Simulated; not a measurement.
# Bands of AgCl along high-symmetry lines

Chlorargyrite (AgCl) (space group Fm3̄m, No. 225); a = 5.470 Å. The plot shows bands computed with LDA (a plane-wave cutoff of 420 eV and 8 × 8 × 8 k-points). Dots are the computed points. Zero is the top of the valence band.

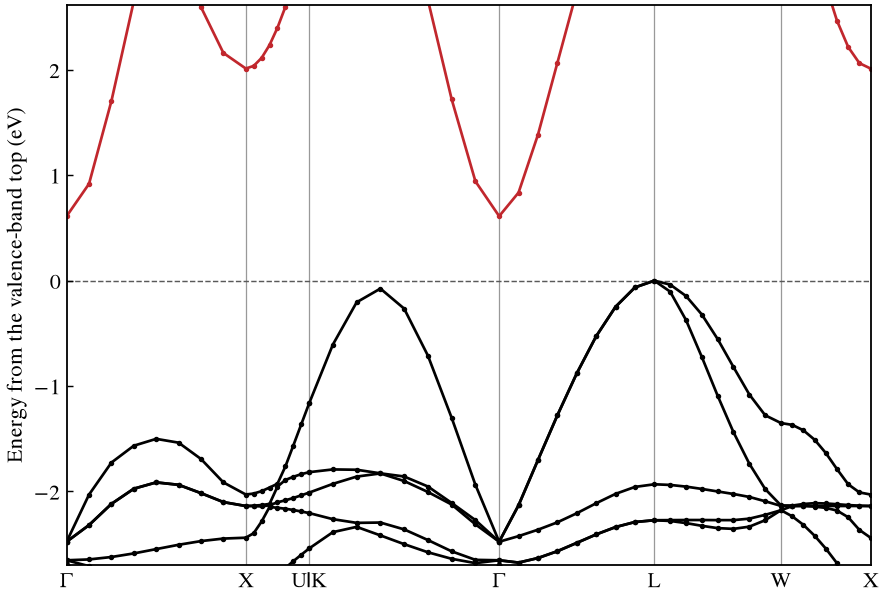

## Questions

1. Where on the path does the valence band peak?
2. Where does the lowest empty state lie?
3. Is the gap on this path direct, and how large is it?

## Answers

1. At L.
2. At Γ.
3. Indirect, 0.61 eV; the smallest vertical gap is 2.88 eV.

Gaps from LDA tend to fall short of measured ones, often by a third or more. Spin–orbit coupling isn't included.

Wall times of the underlying runs (LDA, AgCl, 2 atoms, k-mesh 8×8×8, cutoff 420 eV), all on 4 threads of Arm Neoverse V1, shared host:

| run | dense mesh | wall time |
| --- | --- | --- |
| SCF | – | 0.66 s |
| SCF, dense-mesh levels and bands, from a saved state | 24×24×24 | 3.5 s |
